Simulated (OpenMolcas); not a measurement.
**Multiconfigurational calculation for Ti²⁺**

- system: Ti²⁺, among 6 point charges of −0.65 e at 2.15 Å, octahedron (Oh), whose field is part of the energies.
- method: state-averaged SS-CASPT2, IPEA shift 0.25, imaginary shift 0.1 hartree, closed shells 3s 3p correlated, active space 2 electrons in the shell 3d, basis ANO-RCC-VDZP, DKH2 scalar Hamiltonian, spin-orbit coupling by RASSI with atomic mean-field integrals (OpenMolcas)

## The input
```
&GATEWAY
Coord
1

Ti 0.0 0.0 0.0
Basis=ANO-RCC-VDZP
Group=XYZ
NoMove
AngMom=0.0 0.0 0.0
AMFI
XField
3 Angstrom 0
2.150000 0.000000 0.000000 -0.650000
0.000000 2.150000 0.000000 -0.650000
0.000000 0.000000 2.150000 -0.650000
&SEWARD
&RASSCF
FileOrb=start.orb
Symmetry=1
Spin=3
nActEl=2 0 0
Inactive=3 6
Ras2=5 0
CIRoot=10 10 1
SDav=10
CIMx=300
Iter=120 100
PrWF=0.3
OrbListing=Nothing
MaxOrb=0
>>> COPY $Project.JobIph JOB001
&RASSCF
FileOrb=start.orb
Symmetry=1
Spin=1
nActEl=2 0 0
Inactive=3 6
Ras2=5 0
CIRoot=15 15 1
SDav=15
CIMx=300
Iter=120 100
PrWF=0.3
OrbListing=Nothing
MaxOrb=0
>>> COPY $Project.JobIph JOB002
&RASSI
NrOfJobIphs=2 10 15
1 2 3 4 5 6 7 8 9 10
1 2 3 4 5 6 7 8 9 10 11 12 13 14 15
IphNames
JOB001
JOB002
EJob
SpinOrbit
DIPRint=1.0
SOCoupling=1000.0
Subsets=2
Property=9
'ANGMOM' 1 'ANGMOM' 2 'ANGMOM' 3 'MLTPL  1' 1 'MLTPL  1' 2 'MLTPL  1' 3
'AMFI' 1 'AMFI' 2 'AMFI' 3
SOProperty=3
'ANGMOM' 1 'ANGMOM' 2 'ANGMOM' 3
>>> COPY JOB001 $Project.JobIph
&CASPT2
Multistate=10 1 2 3 4 5 6 7 8 9 10
NoMult
Frozen=2 3
IPEA=0.25
Imaginary=0.1
MaxIter=60
WThr=0.0 0.3 0.05
PrWF=0.5
NoMix
>>> COPY JOB002 $Project.JobIph
&CASPT2
Multistate=15 1 2 3 4 5 6 7 8 9 10 11 12 13 14 15
NoMult
Frozen=2 3
IPEA=0.25
Imaginary=0.1
MaxIter=60
WThr=0.0 0.3 0.05
PrWF=0.5
NoMix
```

The file start.orb holds starting orbitals from an earlier step. A driver script formed the levels outside the program, from RASSI's spin-orbit matrix and the CASPT2 energies (for multi-state variants, the effective Hamiltonian), averaged over the components of each term or state. The log and the time are those of the CASPT2 step.

Launched with:
```bash
OMP_NUM_THREADS=1 MOLCAS_MEM=1689 MOLCAS_PROJECT=a pymolcas a.inp > a.log  # once for each step of the input, in one work folder
```

## Log (extracts)
```
--- CASPT2 ---
Orbital specifications:
      -----------------------

      Symmetry species                           1   2
                                                ag  au
      Frozen orbitals                            2   3
      Inactive orbitals                          1   3
      Active orbitals                            5   0
      Secondary orbitals                         7  13
      Deleted orbitals                           0   0
      Number of basis functions                 15  19
Type of calculation                        SS-CASPT2
      Fock operator                              state-specific
      IPEA shift                                 0.25
      Real shift                                 0.00
      Imaginary shift                            0.10
      The input orbitals will be transformed to quasi-canonical
Reference energy:        -853.9862798372
      E2 (Non-variational):      -0.2329144347
      Shift correction:          -0.0001268692
      E2 (Variational):          -0.2330413039
      Total energy:            -854.2193211411
      Residual norm:              0.0000001322
      Reference weight:           0.95336
      Contributions to the CASPT2 correlation energy
      Active & Virtual Only:         -0.0058405507
      One Inactive Excited:          -0.0769694380
      Two Inactive Excited:          -0.1501044459
Reference energy:        -853.9862798372
      E2 (Non-variational):      -0.2329252098
      Shift correction:          -0.0001268804
      E2 (Variational):          -0.2330520902
      Total energy:            -854.2193319274
      Residual norm:              0.0000001322
      Reference weight:           0.95336
      Contributions to the CASPT2 correlation energy
      Active & Virtual Only:         -0.0058402076
      One Inactive Excited:          -0.0769809702
      Two Inactive Excited:          -0.1501040320
::    CASPT2 Root  1     Total energy:   -854.21932114
::    CASPT2 Root  2     Total energy:   -854.21933193
::    CASPT2 Root  3     Total energy:   -854.21951790
::    CASPT2 Root  4     Total energy:   -854.20552781
::    CASPT2 Root  5     Total energy:   -854.20565423
::    CASPT2 Root  6     Total energy:   -854.20521598
::    CASPT2 Root  7     Total energy:   -854.18996108
::    CASPT2 Root  8     Total energy:   -854.16015238
::    CASPT2 Root  9     Total energy:   -854.16018432
::    CASPT2 Root 10     Total energy:   -854.16018591
--- CASPT2 ---
Orbital specifications:
      -----------------------

      Symmetry species                           1   2
                                                ag  au
      Frozen orbitals                            2   3
      Inactive orbitals                          1   3
      Active orbitals                            5   0
      Secondary orbitals                         7  13
      Deleted orbitals                           0   0
      Number of basis functions                 15  19
Type of calculation                        SS-CASPT2
      Fock operator                              state-specific
      IPEA shift                                 0.25
      Real shift                                 0.00
      Imaginary shift                            0.10
      The input orbitals will be transformed to quasi-canonical
Reference energy:        -853.9335890002
      E2 (Non-variational):      -0.2451287332
      Shift correction:          -0.0002616787
      E2 (Variational):          -0.2453904120
      Total energy:            -854.1789794122
      Residual norm:              0.0000009683
      Reference weight:           0.94643
      Contributions to the CASPT2 correlation energy
      Active & Virtual Only:         -0.0128294318
      One Inactive Excited:          -0.0764036966
      Two Inactive Excited:          -0.1558956049
Reference energy:        -853.9335890002
      E2 (Non-variational):      -0.2448834046
      Shift correction:          -0.0001958392
      E2 (Variational):          -0.2450792438
      Total energy:            -854.1786682440
      Residual norm:              0.0000001492
      Reference weight:           0.94602
      Contributions to the CASPT2 correlation energy
      Active & Virtual Only:         -0.0128147169
      One Inactive Excited:          -0.0762830779
      Two Inactive Excited:          -0.1557856098
::    CASPT2 Root  1     Total energy:   -854.17897941
::    CASPT2 Root  2     Total energy:   -854.17866824
::    CASPT2 Root  3     Total energy:   -854.17811035
::    CASPT2 Root  4     Total energy:   -854.17385736
::    CASPT2 Root  5     Total energy:   -854.17391557
::    CASPT2 Root  6     Total energy:   -854.14858757
::    CASPT2 Root  7     Total energy:   -854.14850465
::    CASPT2 Root  8     Total energy:   -854.14852882
::    CASPT2 Root  9     Total energy:   -854.13861860
::    CASPT2 Root 10     Total energy:   -854.13926595
::    CASPT2 Root 11     Total energy:   -854.13823803
::    CASPT2 Root 12     Total energy:   -854.14173141
::    CASPT2 Root 13     Total energy:   -854.13337738
::    CASPT2 Root 14     Total energy:   -854.13326537
::    CASPT2 Root 15     Total energy:   -854.05909229
```

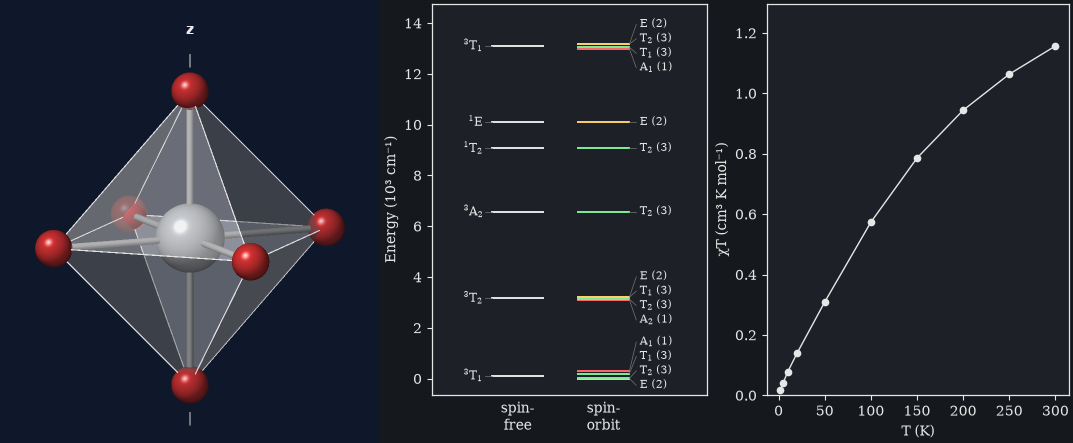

**Figure 1.** Ti²⁺ (3d²) among 6 point charges of −0.65 e at 2.15 Å, arranged as: octahedron (Oh), with its levels and susceptibility. Labels give the representation in O, Td, D4 or D3 as the site allows (double group for half-integer spin) where it could be assigned and, in brackets, the degeneracy; spin-free states, where drawn, share the zero of the spin-orbit levels. Powder susceptibility by Van Vleck's formula. The ground level is E, doubly degenerate, 100 % from states of spin multiplicity 3. Its principal g values are all close to zero. The next level lies at 10 cm⁻¹ (T₂). The lowest spin-free state is ³T₁, from the free-ion F term; of the same spin there follow at 3,060 cm⁻¹ (³T₂), 6,460 cm⁻¹ (³A₂) and 13,000 cm⁻¹ (³T₁) above it. χT is 0.0167 cm³ K mol⁻¹ at 2 K and 1.16 at 300 K, an effective moment of 3.04 μB.

## Summary

| quantity | value |
| --- | --- |
| outcome | converged; degenerate states are split by up to 226 cm⁻¹ |
| energy of the lowest spin-free term | −854.21939 hartree |
| energy of the lowest spin-orbit level | −854.21989 hartree |
| CASPT2 correlation energy | −0.2331 hartree |
| largest spread among components of a term | 225.6 cm⁻¹ |
| lowest reference weight | 0.930 |
| hardware | 1 thread of Arm Neoverse V1, 24 GiB of memory available, shared host |
| wall time | 2 s |
| peak memory | 0.35 GiB |

## Remarks

The components of ¹T1, which symmetry makes degenerate, are split by 226 cm⁻¹ in CASPT2, and those of 2 more by over 50 cm⁻¹. This is an artefact; the levels of such states rest on averages and are uncertain by about as much. Limits: point charges lack covalency, field too small at true ligand charges.
